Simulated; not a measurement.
# BH₃ (singlet): correlated methods under varied settings at distance B1–H2 = 3.988 Å

Aim: run BH₃ (singlet) at one geometry under a spread of methods and options, and see what each costs and gives.

Computed with an electronic-structure code, Gaussian basis. Level: the settings change from run to run.

18 further runs of the same task are left out: 4 for a known fault of the program, 10 that didn't finish, 4 set aside as unsound or not needed.

## Step 1: What is computed

The geometry derives from a PBE0/def2-TZVP stationary point (not a proven minimum). One bond is set to the value named and the two fragments are kept rigid.

4 atoms, charge 0, spin multiplicity 1.

Atoms are counted from 1 here; the program's logs count them from 0.

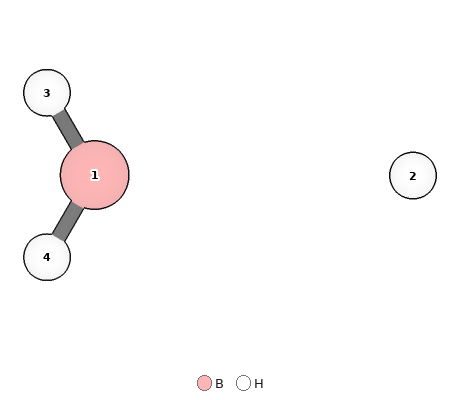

The geometry (boron pink, hydrogen white); atoms are numbered from 1 in the order of the file.

As a file:

```xyz
4
BH3
B    -0.2036   -0.0025    0.0000
H     3.7841    0.0462   -0.0008
H    -0.8129    1.0237   -0.0028
H    -0.7877   -1.0433    0.0031
```

## Step 2: CCSD on UHF/def2-SVP

in.yaml

```yaml
crystal:
  periodic: [false, false, false]
  atoms:
    - {symbol: B, position_ang: [-0.203582, -0.002483, 0.000044]}
    - {symbol: H, position_ang: [3.784122, 0.046156, -0.000818]}
    - {symbol: H, position_ang: [-0.812876, 1.023729, -0.002793]}
    - {symbol: H, position_ang: [-0.787663, -1.043252, 0.003139]}
basis:
  gaussian: {orbitals: def2-SVP, fitting: {mean_field: def2-universal-jkfit}}
magnetization: {spin_polarized: true, initial_magnetization: 0}
correlation: {method: ccsd, electrons: outside_noble_gas, diis_vectors: 12}
scf: {omitted_lower_state_checks: [cluster_reference]}
output: {forces: true}
```

Launch:

```
> dft run in.yaml --threads 1 --pin off --events-out ev --progress --plain --max-ram 2393MiB
```

Standard output, shortened:

```text
Functional definition: HF
  name "HF"
  cite "Fock, Z. Phys. 61, 126 (1930) doi:10.1007/BF01340294"
  parent pbe
[...]
129 factors; integrals over basis functions are off by at most 6.8e-1 eV
[...]
mean field -713.74264387 eV, -26.2295583701 hartree, gradient 8.2e-7 eV, S^2 0.998590; 6 other end points of the search recorded, 0 dependent functions left out
1 core orbitals not correlated: weight in the atoms' cores, before any rotation towards them, 1.000 or more for the frozen orbitals, at most 0.000 for the correlated occupied ones
reference -713.74264387 eV, -26.2295583701 hartree; 3, 3 occupied and 25, 25 virtual orbitals, 129 factors
second order -1.80260238 eV of doubles, -0.00000000 eV of singles
cycle   1  -2.17986651 eV  change   -3.8e-1 eV  update   4.0e-2
[...]
cycle  15  -2.31832023 eV  change    1.2e-7 eV  update   8.0e-7
[...]
Total energy: -716.06096410 eV, -26.3147550670 hartree
Atom 0 at    -0.203582    -0.002483     0.000044 Å, force    -0.289215    -0.003528     0.000063 eV/Å
Atom 1 at     3.784122     0.046156    -0.000818 Å, force    -0.015706    -0.000192     0.000003 eV/Å
Atom 2 at    -0.812876     1.023729    -0.002793 Å, force     0.147185     0.434366    -0.001274 eV/Å
Atom 3 at    -0.787663    -1.043252     0.003139 Å, force     0.157736    -0.430647     0.001208 eV/Å
Dipole moment:    -0.082552    -0.001007     0.000018 e Å
Checks for a lower state left out: cluster_reference
```

Wall time 0.42 s (1 thread of Intel Xeon 6975P-C, shared host).

From the report: ⟨S²⟩ of the determinant 0.999 (pure singlet: 0.00); correlation -2.3183 eV; T1 0.007; largest double amplitude 0.05. The determinant is far from a pure spin state, so its energy mixes those of several spin states (harmless only where they are near-degenerate, as at dissociation).

## Step 3: MRCISD+Q(4,2)/cc-pVDZ

in.yaml

```yaml
crystal:
  periodic: [false, false, false]
  atoms:
    - {symbol: B, position_ang: [-0.203582, -0.002483, 0.000044]}
    - {symbol: H, position_ang: [3.784122, 0.046156, -0.000818]}
    - {symbol: H, position_ang: [-0.812876, 1.023729, -0.002793]}
    - {symbol: H, position_ang: [-0.787663, -1.043252, 0.003139]}
basis:
  gaussian: {orbitals: cc-pVDZ}
correlation: {method: fic_mrcisd_q, electrons: all, active_space: {window: {electrons: 4, orbitals: 2}}}
scf: {lower_state_search: off}
```

The command is unchanged.

Standard output, shortened:

```text
Functional definition: HF
  name "HF"
  cite "Fock, Z. Phys. 61, 126 (1930) doi:10.1007/BF01340294"
  parent pbe
[...]
262 factors; integrals over basis functions are off by at most 1.1e-3 eV
[...]
mean field -710.25774311 eV, -26.1014906293 hartree, gradient 6.8e-7 eV, S^2 0.000000; 0 other end points of the search recorded, 0 dependent functions left out
reference -710.25774311 eV, -26.1014906293 hartree; 4, 4 occupied and 25, 25 virtual orbitals, 262 factors
state -710.25774311 eV, -26.1014906293 hartree
contracted CI cycle   1: correlation 0.00000000 eV, 0.0000000000 hartree, residual 1.39e1 eV
contracted CI cycle   2: correlation -4.23126729 eV, -0.1554962050 hartree, residual 4.32e0 eV
contracted CI cycle   3: correlation -5.08307803 eV, -0.1867996723 hartree, residual 3.12e0 eV
contracted CI cycle   4: correlation -5.36094751 eV, -0.1970111873 hartree, residual 1.19e0 eV
[...]
contracted CI cycle   7: correlation -5.39126213 eV, -0.1981252291 hartree, residual 2.64e-2 eV
contracted CI cycle   8: correlation -5.39127404 eV, -0.1981256666 hartree, residual 8.89e-3 eV
contracted CI cycle   9: correlation -5.39127562 eV, -0.1981257248 hartree, residual 3.18e-3 eV
contracted CI cycle  10: correlation -5.39127580 eV, -0.1981257315 hartree, residual 1.08e-3 eV
contracted CI cycle  11: correlation -5.39127582 eV, -0.1981257321 hartree, residual 3.40e-4 eV
contracted CI cycle  12: correlation -5.39127582 eV, -0.1981257322 hartree, residual 1.18e-4 eV
contracted CI cycle  13: correlation -5.39127582 eV, -0.1981257322 hartree, residual 3.62e-5 eV
state -710.25774311 eV, -26.1014906293 hartree; corrected -718.84604896 eV, -26.4171050481 hartree
WARN: 2 active orbitals are nearly empty or full. The corrections depend on them more than the energy does, and are more stable in an active space without them
Total energy: -718.84604896 eV, -26.4171050481 hartree
Checks for a lower state left out: stability, starts, cluster_reference, orbital_swaps, neighbouring_geometries, increment
```

Run time: 0.18 s. Hardware: 1 thread of Intel Xeon 6975P-C, shared host.

From the report: 1 determinant; active occupations 2.00, 2.00. The report marks this result as in doubt.

## Step 4: BCCD on RHF/cc-pVDZ

Edit in.yaml of step 3 so:

```diff
@@ -9,3 +9,4 @@
   gaussian: {orbitals: cc-pVDZ}
-correlation: {method: fic_mrcisd_q, electrons: all, active_space: {window: {electrons: 4, orbitals: 2}}}
-scf: {lower_state_search: off}
+magnetization: {spin_polarized: false}
+correlation: {method: bccd, electrons: all, diis_vectors: 12}
+output: {forces: true}
```

Launched as before.

Standard output, shortened:

```text
Functional definition: HF
  name "HF"
  cite "Fock, Z. Phys. 61, 126 (1930) doi:10.1007/BF01340294"
  parent pbe
[...]
262 factors; integrals over basis functions are off by at most 1.1e-3 eV
[...]
mean field -710.25774311 eV, -26.1014906293 hartree, gradient 6.8e-7 eV, S^2 0.000000; 3 other end points of the search recorded, 0 dependent functions left out; unrestricted orbitals would lower it
determinant -710.25774311 eV, -26.1014906293 hartree, with singles and doubles -715.62450939 eV, -26.2987156525 hartree
determinant -708.88420027 eV, -26.0510138610 hartree, with singles and doubles -714.97586014 eV, -26.2748782322 hartree
determinant -707.79015141 eV, -26.0108083069 hartree, with no singles and doubles
[...]
unrestricted determinant -714.33859136 eV, -26.2514590366 hartree, S^2 0.9991
reference -710.25774311 eV, -26.1014906293 hartree; 4, 4 occupied and 25, 25 virtual orbitals, 262 factors
second order -4.15090157 eV of doubles, -0.00000000 eV of singles
cycle   1  -3.78753391 eV  change    -1.2e0 eV  update   1.6e-1
[...]
cycle  20  -6.17312048 eV  change   -1.6e-6 eV  update   1.1e-7
WARN: these amplitudes may be one of several solutions (largest doubles amplitude 0.82, level shift 7.47 eV)
[...]
Total energy: -716.43086359 eV, -26.3283486227 hartree
Atom 0 at    -0.203582    -0.002483     0.000044 Å, force    -0.186739    -0.002278     0.000040 eV/Å
Atom 1 at     3.784122     0.046156    -0.000818 Å, force    -0.090406    -0.001103     0.000020 eV/Å
Atom 2 at    -0.812876     1.023729    -0.002793 Å, force     0.132983     0.459916    -0.001345 eV/Å
Atom 3 at    -0.787663    -1.043252     0.003139 Å, force     0.144162    -0.456536     0.001285 eV/Å
Dipole moment:    -0.073243    -0.000893     0.000016 e Å
```

Wall time 0.51 s (1 thread of Intel Xeon 6975P-C, shared host).

From the report: correlation -6.1731 eV; largest double amplitude 0.82. The report flags that the cluster equations may have other roots.

## Step 5: CCSD on UHF/def2-TZVP

Edit in.yaml of step 4 so:

```diff
@@ -8,5 +8,5 @@
 basis:
-  gaussian: {orbitals: cc-pVDZ}
-magnetization: {spin_polarized: false}
-correlation: {method: bccd, electrons: all, diis_vectors: 12}
-output: {forces: true}
+  gaussian: {orbitals: def2-TZVP}
+magnetization: {spin_polarized: true, initial_magnetization: 0}
+correlation: {method: ccsd, electrons: all}
+scf: {lower_state_search: light}
```

Launched as before.

Standard output, shortened:

```text
Functional definition: HF
  name "HF"
  cite "Fock, Z. Phys. 61, 126 (1930) doi:10.1007/BF01340294"
  parent pbe
[...]
342 factors; integrals over basis functions are off by at most 8.9e-4 eV
[...]
mean field -714.55614302 eV, -26.2594539123 hartree, gradient 2.6e-6 eV, S^2 0.999315; 7 other end points of the search recorded, 0 dependent functions left out
determinant -714.55614302 eV, -26.2594539123 hartree, with singles and doubles -717.67684600 eV, -26.3741376315 hartree
determinant -712.88956219 eV, -26.1982081967 hartree, with singles and doubles -716.19891613 eV, -26.3198247105 hartree
determinant -710.65583162 eV, -26.1161201122 hartree, with singles and doubles -716.58437664 eV, -26.3339901230 hartree
reference -714.55614302 eV, -26.2594539123 hartree; 4, 4 occupied and 45, 45 virtual orbitals, 342 factors
second order -2.53368640 eV of doubles, -0.00000000 eV of singles
cycle   1  -3.08571171 eV  change   -3.3e-1 eV  update   1.4e-2
[...]
cycle  13  -3.09453993 eV  change   -1.0e-6 eV  update   5.2e-6
Total energy: -717.65068294 eV, -26.3731761571 hartree
```

Wall time 0.96 s (1 thread of Intel Xeon 6975P-C, shared host).

From the report: ⟨S²⟩ of the determinant 0.999 (pure singlet: 0.00); correlation -3.0945 eV; T1 0.008; largest double amplitude 0.04. The determinant is far from a pure spin state, so its energy mixes those of several spin states (harmless only where they are near-degenerate, as at dissociation).

## Step 6: CCSDT(Q)/B on RHF/def2-SVPD

Edit in.yaml of step 5 so:

```diff
@@ -8,5 +8,5 @@
 basis:
-  gaussian: {orbitals: def2-TZVP}
-magnetization: {spin_polarized: true, initial_magnetization: 0}
-correlation: {method: ccsd, electrons: all}
-scf: {lower_state_search: light}
+  gaussian: {orbitals: def2-SVPD}
+magnetization: {spin_polarized: false}
+correlation: {method: ccsdt_q_b, electrons: valence}
+output: {forces: true}
```

Launched as before.

Standard output, shortened:

```text
Functional definition: HF
  name "HF"
  cite "Fock, Z. Phys. 61, 126 (1930) doi:10.1007/BF01340294"
  parent pbe
[...]
738 factors; integrals over basis functions are off by at most 2.4e-7 eV
[...]
mean field -709.77729299 eV, -26.0838344130 hartree, gradient 1.0e-6 eV, S^2 0.000000; 3 other end points of the search recorded, 0 dependent functions left out; unrestricted orbitals would lower it
[...]
determinant -709.77729299 eV, -26.0838344130 hartree, with singles and doubles -715.12276736 eV, -26.2802769727 hartree
determinant -708.31852398 eV, -26.0302256408 hartree, with singles and doubles -714.42423096 eV, -26.2546062338 hartree
determinant -707.59245484 eV, -26.0035430920 hartree, with singles and doubles -707.59245484 eV, -26.0035430920 hartree
[...]
unrestricted determinant -713.76018642 eV, -26.2302030469 hartree, S^2 0.9992
1 core orbitals not correlated: weight in the atoms' cores, before any rotation towards them, 1.000 or more for the frozen orbitals, at most 0.000 for the correlated occupied ones
reference -709.77729299 eV, -26.0838344130 hartree; 3, 3 occupied and 40, 40 virtual orbitals, 738 factors
second order -4.08215036 eV of doubles, -0.00000000 eV of singles
cycle   1  -3.79006149 eV  change    -1.1e0 eV  update   1.6e-1
[...]
cycle  22  -6.45081233 eV  change   -1.0e-7 eV  update   8.2e-8
perturbative correction -0.01528917 eV, -0.0005618667 hartree
WARN: these amplitudes may be one of several solutions (largest doubles amplitude 0.92, level shift 6.72 eV)
[...]
Total energy: -716.24339450 eV, -26.3214592605 hartree
Atom 0 at    -0.203582    -0.002483     0.000044 Å, force    -0.256806    -0.003132     0.000056 eV/Å
Atom 1 at     3.784122     0.046156    -0.000818 Å, force    -0.059188    -0.000722     0.000013 eV/Å
Atom 2 at    -0.812876     1.023729    -0.002793 Å, force     0.152825     0.425907    -0.001251 eV/Å
Atom 3 at    -0.787663    -1.043252     0.003139 Å, force     0.163168    -0.422053     0.001183 eV/Å
Dipole moment:    -0.097377    -0.001188     0.000021 e Å
```

It took 21 s on 1 thread of Intel Xeon 6975P-C, shared host; peak memory 0.71 GiB.

From the report: correlation -6.4661 eV; T1 0.122; largest double amplitude 0.92. The report flags that the cluster equations may have other roots.

## Step 7: The runs in one table

 † marks a result that the program doubts.

```
                        level         correlated  functions  energy (eV)    time
         CCSD on UHF/def2-SVP  outside noble gas         29    -716.0610  0.42 s
      MRCISD+Q(4,2)/cc-pVDZ †                all         29    -718.8460  0.18 s
        BCCD on RHF/cc-pVDZ †                all         29    -716.4309  0.51 s
        CCSD on UHF/def2-TZVP                all         49    -717.6507  0.96 s
CCSDT(Q)/B on RHF/def2-SVPD †            valence         44    -716.2434    21 s
```

## Step 8: Results

| quantity | value |
| --- | --- |
| runs | 5 |
| quickest | MRCISD+Q(4,2)/cc-pVDZ †, 0.18 s |
| slowest | CCSDT(Q)/B on RHF/def2-SVPD †, 21 s |

**Reading.** Total energies in different bases, with other cores or another treatment of relativity can't be set against each other. CCSDT(Q)/B on RHF/def2-SVPD † took 114 times as long as MRCISD+Q(4,2)/cc-pVDZ †; the jobs differ in more than the method.
